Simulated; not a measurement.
Single-point calculation, with input and output: SrSn₂As₂

System: SrSn₂As₂ (R-3m, 5 atoms in the cell).
Method: DFT PBEsol, spin-orbit coupling, plane waves, PAW.

The structure derives from an entry of the Crystallography Open Database. Figures and captions count atoms from 1; the log counts them from 0 in places.

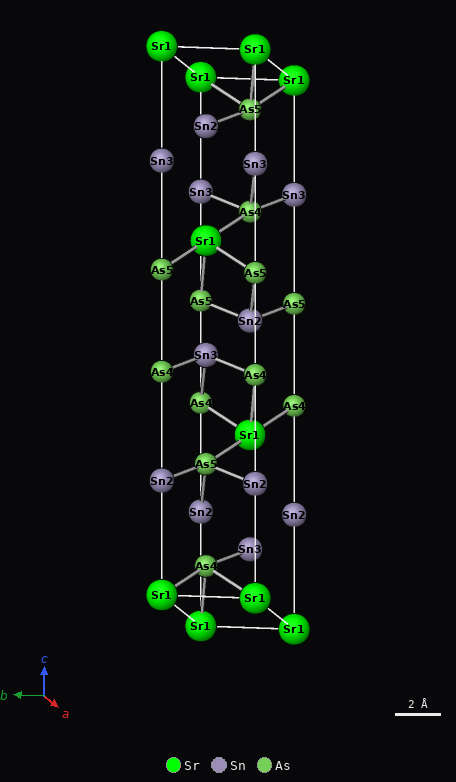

*The structure (ball-and-stick view of the cell 3 times as large as that of the calculation, set on its symmetry axes, seen at an oblique angle; atoms are numbered from 1 in the order of the input).*

Near neighbours in the crystal (not all of them lie inside the picture): Sr has 6 As at 3.12 Å; Sn has 3 As at 2.78 Å; As has 3 Sn at 2.78 Å and 3 Sr at 3.12 Å.

Input file:
```yaml
crystal:
  lattice:
    - [2.1069136193, 1.2164271452, 8.8149796694]
    - [-2.1069136193, 1.2164271452, 8.8149796694]
    - [0.0, -2.4328542905, 8.8149796694]
  atoms:
    - { symbol: Sr, position: [0.0, 0.0, 0.0] }
    - { symbol: Sn, position: [0.2084653764, 0.2084653764, 0.2084653764] }
    - { symbol: Sn, position: [0.7915346236, 0.7915346236, 0.7915346236] }
    - { symbol: As, position: [0.4069727334, 0.4069727334, 0.4069727334] }
    - { symbol: As, position: [0.5930272666, 0.5930272666, 0.5930272666] }
basis:
  ecutwfc: 420
kpoints:
  mp_grid: { grid: [12, 12, 12] }
hamiltonian:
  xc: pbesol
scf:
  occupations: { method: gaussian, width: 0.01 }
output:
  forces: false
  stress: false
  eigenvalues: true
  eigenstates:
    kpoints:
      - [-0.088542, -0.082031, -0.041667]
      - [-0.081835486, -0.088737514, -0.041667]
      - [-0.095248514, -0.075324486, -0.041667]
      - [-0.084669992, -0.078158992, -0.049411016]
      - [-0.092414008, -0.085903008, -0.033922984]
      - [-0.060483048, -0.053972048, -0.013608048]
      - [-0.116600952, -0.110089952, -0.069725952]
      - [-0.081061855, -0.084035299, -0.047142846]
      - [-0.096022145, -0.080026701, -0.036191154]
      - [-0.063959103, -0.066932547, -0.021826325]
      - [-0.113124897, -0.097129453, -0.061507675]
      - [-0.065963402, -0.059452402, -0.027302171]
      - [-0.111120598, -0.104609598, -0.056031829]
      - [-0.066234644, -0.06746766, -0.029938166]
      - [-0.110849356, -0.09659434, -0.053395834]
      - [0.138021, 0.138021, -0.442708]
      - [0.144727514, 0.131314486, -0.442708]
      - [0.131314486, 0.144727514, -0.442708]
      - [0.141893008, 0.141893008, -0.450452016]
      - [0.134148992, 0.134148992, -0.434963984]
      - [0.166079952, 0.166079952, -0.414649048]
      - [0.109962048, 0.109962048, -0.470766952]
      - [0.145501145, 0.136016701, -0.448183846]
      - [0.130540855, 0.140025299, -0.437232154]
      - [0.162603897, 0.153119453, -0.422867325]
      - [0.113438103, 0.122922547, -0.462548675]
      - [0.160599598, 0.160599598, -0.428343171]
      - [0.115442402, 0.115442402, -0.457072829]
      - [0.160328356, 0.15258434, -0.430979166]
      - [0.115713644, 0.12345766, -0.454436834]
    e_range: [-1.551948300387, 1.551948300387]
magnetization:
  noncollinear: true
  spin_orbit: true
checkpoint:
  read: start.run
  write: ck
  compress: false
  write_wavefunctions: false
  write_every: 100000
```

Run on 2 threads of Intel Xeon @ 2.90GHz (Ice Lake), 64 GiB of memory available, shared host.

Launch command:
```bash
dft run input.yaml --threads 2 --pin off --max-ram 5120MiB --backend cpu --events-out ev --progress --plain --runs-dir out
```

The program's output:
```
Warning: checkpoint.read: basis.xc_grid differs: saved 2, current 1 (points along each axis for each point of the dense box; where the key is left out runs that use forces, runs that use the stress, dielectric runs by a finite field, finite-displacement phonons, runs of phonons.displacement_patterns under a GGA or a meta-GGA, phonons by method: dfpt, dielectric runs by the response, runs on support functions, runs on PAW files under a meta-GGA or a hybrid on one, runs at kind: all_electron or under a hybrid on a GGA, runs under a text's formulas of a gradient, and runs on PAW files that evaluate rPW86 or Becke's exchange or LYP's correlation can take a finer level, which can go by the root key accuracy; a number is taken as typed: the saved number, typed, holds this deck to the state's level, where the deck is accepted there); the SCF iterates at this deck's level from the saved density; a trajectory continued from that state goes on on another energy surface; basis.xc_grid: 2, typed and accepted, keeps it on the saved one
Warning: checkpoint.read: basis.fft_grid_basis: the saved state records [[1, -1, 0], [0, 1, 0], [0, -1, 1]]; without it this run's FFT boxes would lie on [[1, 0, -1], [0, 1, -1], [0, 0, 1]]; this run lays them on the saved basis, on which the saved density and orbitals are stored
Engine: dft, x86_64-unknown-linux-gnu
Pseudopotentials: kind: paw_fr
Pseudopotential: Sr, paw_fr, valence charge 10, recommended cutoff 420 eV (normal), Sr.paw#standard-fr
Pseudopotential: Sn, paw_fr, valence charge 14, recommended cutoff 420 eV (normal), Sn.paw#standard-fr
Pseudopotential: As, paw_fr, valence charge 15, recommended cutoff 420 eV (normal), As.paw#standard-fr
Functional definition: PBEsol
  exchange = pbesol_x
  correlation = pbesol_c
non-collinear run that drives no moment, with spin-orbit: no starting moment large enough to seed its density (crystal.atoms[].spin), no starting occupations that ask for one, no magnetisation constraint and no magnetic field, so the semilocal B_xc is pinned to zero
Crystal: 5 atoms, lattice volume = 135.552 Å³
Basis set: ecut = 420 eV, 2603 PW (Γ), FFT grids on a1−a2, a2, −a2+a3
Bands: 82, of which v1, the nominal top of the filled ones, is band 68 counted from 1 (67 counted from 0)
Symmetry: 12 space group operations + 12 with time reversal
Magnetic group: BNS 166.98 (UNI 1328), of the structure as read, at distance tolerance 5.1e-5 Å
k-points: 189 of 1728
Projection manifold: j_resolved (fully-relativistic pseudo-atomic orbitals)
Non-local potential: Sr, projectors of the file, l = 0: 3, l = 1: 4, l = 2: 4
Non-local potential: Sn, projectors of the file, l = 0: 2, l = 1: 4, l = 2: 4, l = 3: 4
Non-local potential: As, projectors of the file, l = 0: 2, l = 1: 4, l = 2: 6, l = 3: 2
PAW form: soft (Blöchl's): semilocal exchange-correlation on the pseudo side does not see the compensation charge
PAW frozen core: Sr, regenerated for the run's functional, and the local potential with it (the file was generated under x = pbe(κ = 0.804, μ = 0.2195149727645171), c = pbe(β = 0.06672455060314922))
PAW frozen core: Sn, regenerated for the run's functional, and the local potential with it (the file was generated under x = pbe(κ = 0.804, μ = 0.2195149727645171), c = pbe(β = 0.06672455060314922))
PAW frozen core: As, regenerated for the run's functional, and the local potential with it (the file was generated under x = pbe(κ = 0.804, μ = 0.2195149727645171), c = pbe(β = 0.06672455060314922))
PAW one-centre angular grid: Sr, 110 points (default); XC on 64 Gauss nodes
PAW one-centre angular grid: Sn, 590 points (default); XC on 64 Gauss nodes
PAW one-centre angular grid: As, 590 points (default); XC on 64 Gauss nodes
Initial density: read from a saved state, or passed on in memory by an earlier SCF of this step, an earlier step, the calling program or the single point that the run made first
Initial wavefunctions: pseudopotential atomic-orbital guess
Functional: x = pbesol(κ = 0.804, μ = 0.12345679012345678), c = pbesol(β = 0.046)
iter 1 solved again at ethr=2.61e-6 eV; its pass at ethr=3.10e-3 eV (dr2=1.77e-3 eV) is discarded
SCF iter   1: F=—  HF=-25025.639065 eV  |F-HF|=—  |Δ(HF+E_count)|=         —  Δρ=6.30e-6  dr2=8.07e-8  dr2_m=0.00e0 (ungated)  ethr=2.61e-6  |M|=0.00e0 ∫|m|=0.00e0 μB  |m|>n=0.0e0 m-floor=0.0e0 τ_xc=0.0e0  β_m=0.30  ⟨swp⟩=3.9  Hψ=57789  notcnv=0
eigensolver tolerance schedule: the retry pair's looser diagonalisation over-reported the residual by 21975.44 of it (diagonalisation noise at an unbounded share of the residual, at the tolerance the schedule requests for it); recorded, not acted on — ethr = c·dr2/N_el stays at c = 1.0e-1
preconditioner: auto → Resta (q_TF=auto, 2.432 Å⁻¹)  ε∞=4.5  [insulator: Δε(μ)=0.052 eV  Ē_g=7.634 eV  σ=0.010 eV  W_gap=1.00  n_scr=36 (ndim 8)  ℏωp=14.3 eV  f_vac=0.000  D(μ)=0.00/eV (n_scr^D=0)  ε∞_Penn≈4.5]
spin=Noncollinear: Resta preconditioning applied to the charge; magnetization (m_x, m_y, m_z) channels mix plain (no charge-response kernel on spin).
SCF iter   2: F=—  HF=-25025.638950 eV  |F-HF|=—  |Δ(HF+E_count)|=   1.15e-4  Δρ=4.14e-6  dr2=3.52e-8  dr2_m=0.00e0 (ungated)  ethr=1.19e-10  |M|=0.00e0 ∫|m|=0.00e0 μB  |m|>n=0.0e0 m-floor=0.0e0 τ_xc=0.0e0  β_m=0.41  ⟨swp⟩=7.2  Hψ=34960  notcnv=0
SCF iter   3: F=-25025.638950 eV  HF=-25025.638950 eV  |F-HF|=5.28e-9  |Δ(HF+E_count)|=   2.91e-9  Δρ=2.38e-6  dr2=7.90e-9  dr2_m=0.00e0 (ungated)  ethr=5.17e-11  |M|=0.00e0 ∫|m|=0.00e0 μB  |m|>n=0.0e0 m-floor=0.0e0 τ_xc=0.0e0  ⟨swp⟩=1.0  Hψ=20392  notcnv=0
SCF 1 converged in 3 iterations: F = -25025.638950 eV  dr2 = 7.90e-9
  greatest PAW one-centre occupation: 0.999 electrons in one spin orbital (limit 2), on the As atom at site 4 (counted from 0), in its partial waves of l = 2
NSCF: frozen V_eff on 30 k-points
SCF converged after 3 iterations
Magnetization: |M| = 0.0000 μB,  M = (+0.0000, +0.0000, +0.0000) μB
Absolute magnetization: 0.0000 μB (∫|m|)
  site 0: m = (+0.0000, +0.0000, +0.0000) μB, |m| = 0.0000 μB  (R = 1.29 Å)
  site 1: m = (+0.0000, +0.0000, +0.0000) μB, |m| = 0.0000 μB  (R = 1.15 Å)
  site 2: m = (+0.0000, +0.0000, +0.0000) μB, |m| = 0.0000 μB  (R = 1.15 Å)
  site 3: m = (+0.0000, +0.0000, +0.0000) μB, |m| = 0.0000 μB  (R = 1.15 Å)
  site 4: m = (+0.0000, +0.0000, +0.0000) μB, |m| = 0.0000 μB  (R = 1.15 Å)
Free energy (F): -25025.638950 eV
Harris-Foulkes:  -25025.638950 eV  (|F-HF|=5.28e-9)
Internal energy: -25025.638950 eV  (E = F + TS)
E sigma→0 (E₀):  -25025.638950 eV
Entropy (-TS):   -0.000000 eV (-0.000 meV/atom)
Fermi energy:    9.932440 eV
--- Per-component energies (eV) ---
  E_band       = -759.032590
  E_kinetic    = 827.116284
  E_local      = -6305.386282  (includes V_loc(G=0)·N_el)
  E_nonlocal   = -1193.911073
  E_hartree    = 3357.690735
  E_xc         = -1089.703798
  E_vxc        = -515.990231  (∫ρ·V_xc dr)
  E_paw        = -14364.336923  (= ΣΔE_a)
  E_vpaw       = -286.243419  (= ΣTr[D̂ρ^β])
  E_aug_tail   = 0.000013  (compensation charges beyond the density's cutoff)
  E_ewald      = -6259.758843
  E_core_change = 2.650938  (= ΣΔE_core)
  E_smearing   = -0.000000  (= −TS)
  E_closure    = 0.000000  (closes the sum)
  Σ components = -25025.638950   (vs F -25025.638950, Δ=0.00e0)
--- Band table (eV; the first three rows and the last of 189) ---
  k-point 0: bands = ["-26.1504", "-26.1504", "-26.1504", "-26.1504", "-26.1232", "-26.1232", "-26.1231", "-26.1231", "-25.7581", "-25.7581", "-25.4280", "-25.4280", "-25.4280", "-25.4280", "-25.4062", "-25.4062", "-25.4062", "-25.4062", "-25.3917", "-25.3917", "-25.3917", "-25.3917", "-12.5088", "-12.5088", "-12.4930", "-12.4930", "-12.4926", "-12.4926", "-12.4661", "-12.4661", "-11.4846", "-11.4846", "-11.4781", "-11.4781", "-11.4750", "-11.4750", "-11.4274", "-11.4274", "-11.4134", "-11.4134", "-11.4106", "-11.4106", "-8.6115", "-8.6115", "-7.5373", "-7.5373", "-7.3858", "-7.3858", "-2.5696", "-2.5696", "-1.8663", "-1.8663", "1.9169", "1.9169", "5.2226", "5.2226", "7.3190", "7.3190", "7.9120", "7.9120", "8.1121", "8.1121", "8.3228", "8.3228", "8.5752", "8.5752", "9.8533", "9.8533", "10.0795", "10.0795", "10.7274", "10.7274", "11.0062", "11.0062", "12.4031", "12.4031", "12.6228", "12.6228", "12.7994", "12.7994", "12.9403", "12.9403"]
  k-point 1: bands = ["-26.1504", "-26.1504", "-26.1504", "-26.1504", "-26.1232", "-26.1232", "-26.1231", "-26.1231", "-25.7573", "-25.7573", "-25.4280", "-25.4280", "-25.4279", "-25.4279", "-25.4062", "-25.4062", "-25.4061", "-25.4061", "-25.3917", "-25.3917", "-25.3916", "-25.3916", "-12.5084", "-12.5084", "-12.4953", "-12.4953", "-12.4899", "-12.4899", "-12.4664", "-12.4664", "-11.4847", "-11.4847", "-11.4784", "-11.4784", "-11.4731", "-11.4731", "-11.4280", "-11.4280", "-11.4152", "-11.4152", "-11.4095", "-11.4095", "-8.6147", "-8.6147", "-7.5383", "-7.5383", "-7.3973", "-7.3973", "-2.5002", "-2.5002", "-1.8253", "-1.8253", "1.9622", "1.9622", "5.0389", "5.0389", "7.2103", "7.2103", "7.7952", "7.7952", "7.9653", "7.9653", "8.0530", "8.0530", "8.2583", "8.2583", "9.7852", "9.7852", "10.4280", "10.4280", "11.0275", "11.0275", "11.2187", "11.2187", "12.1273", "12.1273", "12.4609", "12.4609", "12.6782", "12.6782", "12.8186", "12.8186"]
  k-point 2: bands = ["-26.1505", "-26.1505", "-26.1503", "-26.1503", "-26.1234", "-26.1234", "-26.1231", "-26.1231", "-25.7550", "-25.7550", "-25.4279", "-25.4279", "-25.4277", "-25.4277", "-25.4062", "-25.4062", "-25.4057", "-25.4057", "-25.3917", "-25.3917", "-25.3914", "-25.3914", "-12.5074", "-12.5074", "-12.4972", "-12.4972", "-12.4869", "-12.4869", "-12.4670", "-12.4670", "-11.4844", "-11.4844", "-11.4784", "-11.4784", "-11.4689", "-11.4689", "-11.4299", "-11.4299", "-11.4184", "-11.4184", "-11.4080", "-11.4080", "-8.6241", "-8.6241", "-7.5423", "-7.5423", "-7.4258", "-7.4258", "-2.2979", "-2.2979", "-1.7067", "-1.7067", "2.0739", "2.0739", "4.5522", "4.5522", "6.4833", "6.4833", "7.5743", "7.5743", "7.7622", "7.7622", "7.8510", "7.8510", "8.0470", "8.0470", "9.1786", "9.1786", "10.8274", "10.8274", "11.3691", "11.3691", "11.5813", "11.5813", "11.6886", "11.6886", "12.4229", "12.4229", "12.5962", "12.5962", "12.7891", "12.7891"]
  k-point 188: bands = ["-26.1504", "-26.1504", "-26.1504", "-26.1504", "-26.1232", "-26.1232", "-26.1231", "-26.1231", "-25.7581", "-25.7581", "-25.4280", "-25.4280", "-25.4280", "-25.4280", "-25.4062", "-25.4062", "-25.4062", "-25.4062", "-25.3917", "-25.3917", "-25.3917", "-25.3917", "-12.5088", "-12.5088", "-12.4931", "-12.4931", "-12.4926", "-12.4926", "-12.4661", "-12.4661", "-11.4846", "-11.4846", "-11.4781", "-11.4781", "-11.4750", "-11.4750", "-11.4274", "-11.4274", "-11.4134", "-11.4134", "-11.4106", "-11.4106", "-8.6117", "-8.6117", "-7.5379", "-7.5379", "-7.3858", "-7.3858", "-2.3039", "-2.3039", "-2.2055", "-2.2055", "2.2607", "2.2607", "4.5028", "4.5028", "7.8833", "7.8833", "8.0891", "8.0891", "8.2745", "8.2745", "8.4669", "8.4669", "8.5918", "8.5918", "9.2915", "9.2915", "9.9892", "9.9892", "11.1514", "11.1514", "11.4628", "11.4628", "11.6391", "11.6391", "11.8850", "11.8850", "12.0406", "12.0406", "12.8389", "12.8389"]
```

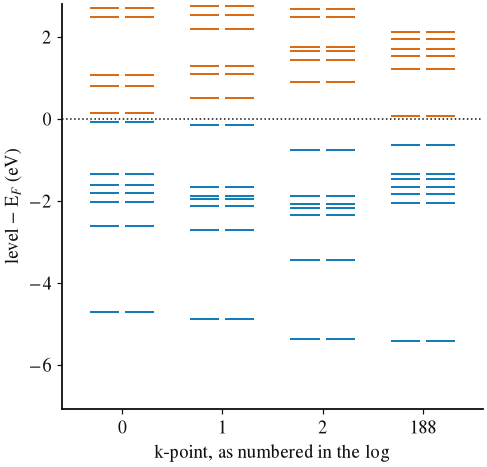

*Kohn–Sham levels near the Fermi level (dotted) at the few k-points that the log prints; levels within 0.02 eV of each other stand side by side.*

Among these points the highest filled and lowest empty levels are 0.14 eV apart; the gap on the full mesh, 0.05 eV, has an edge at a point that isn't printed.

Key numbers:

| quantity | value |
| --- | --- |
| outcome | converged |
| space group (tolerance 0.01 Å) | R-3m (166) |
| electrons treated | 68 |
| free energy | −25025.6389 eV |
| Fermi energy | 9.932 eV |
| gap on the k-point mesh | 0.05 eV |
| net moment of the cell | 0.00 μB |
| integrated absolute moment | 0.00 μB |
| wall time | 3.3 min (CPU time 6.2 min) |
| peak memory | 2.7 GiB |
